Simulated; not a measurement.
# Zone-centre vibrations of Bi₂Te₃

Tellurobismuthite (Bi₂Te₃), trigonal, space group R3̄m (No. 166), with a = 4.381 Å and c = 30.301 Å. Zone-centre modes computed with PBEsol by density-functional perturbation theory on 2 × 2 × 2 wavevectors (a plane-wave cutoff of 420 eV and 10 × 10 × 10 k-points), at the computed lattice constants. Each line is drawn with a width of 10 cm⁻¹, chosen for the plot; the lines are those of transverse modes, and the longitudinal ones of polar modes lie higher.

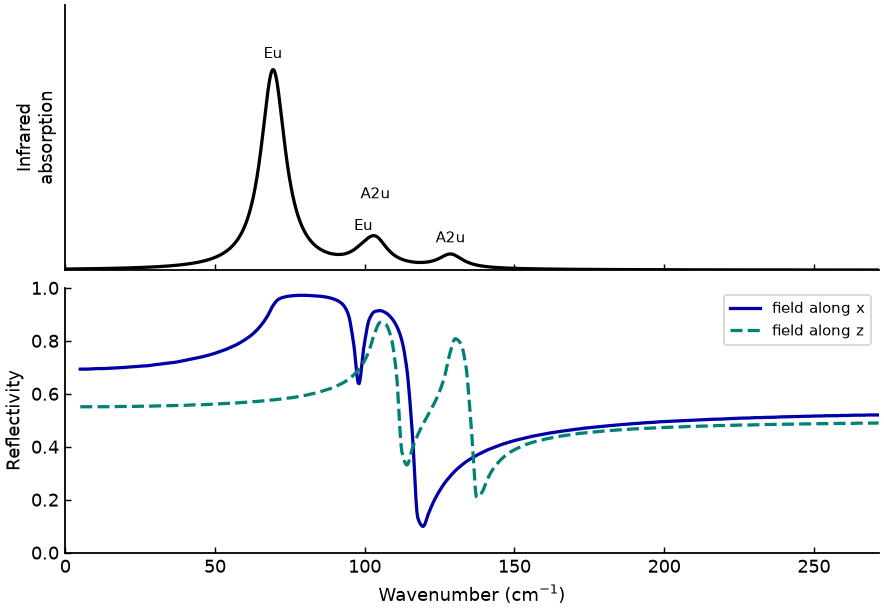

The primitive cell has five atoms, so there are 12 optical modes at the zone centre; they fall on eight frequencies. The strongest infrared line is the Eu one at 69.4 cm⁻¹. With the field along x more than 80 % of the light is reflected from about 60 to 95 cm⁻¹ and from about 100 to 110 cm⁻¹: reststrahlen bands. The reflectivity treats each mode as an oscillator whose damping is assumed to be 2 % of its frequency.

| frequency (cm⁻¹) | modes | symmetry | infrared (strongest = 100) |
| --- | --- | --- | --- |
| 40.7 | 2 | Eg | 0 |
| 60.9 | 1 | A1g | 0 |
| 69.4 | 2 | Eu | 100 |
| 99.6 | 2 | Eu | 3.8 |
| 103.6 | 1 | A2u | 12 |
| 109.9 | 2 | Eg | 0 |
| 128.7 | 1 | A2u | 6.8 |
| 138.5 | 1 | A1g | 0 |

The run (DFPT phonons, PBEsol, Bi2Te3, 5 atoms, k-mesh 10×10×10, cutoff 420 eV, q-mesh 2×2×2) took 71 s on 1 × NVIDIA GB200 with 16 threads of Arm Neoverse V2, shared host.
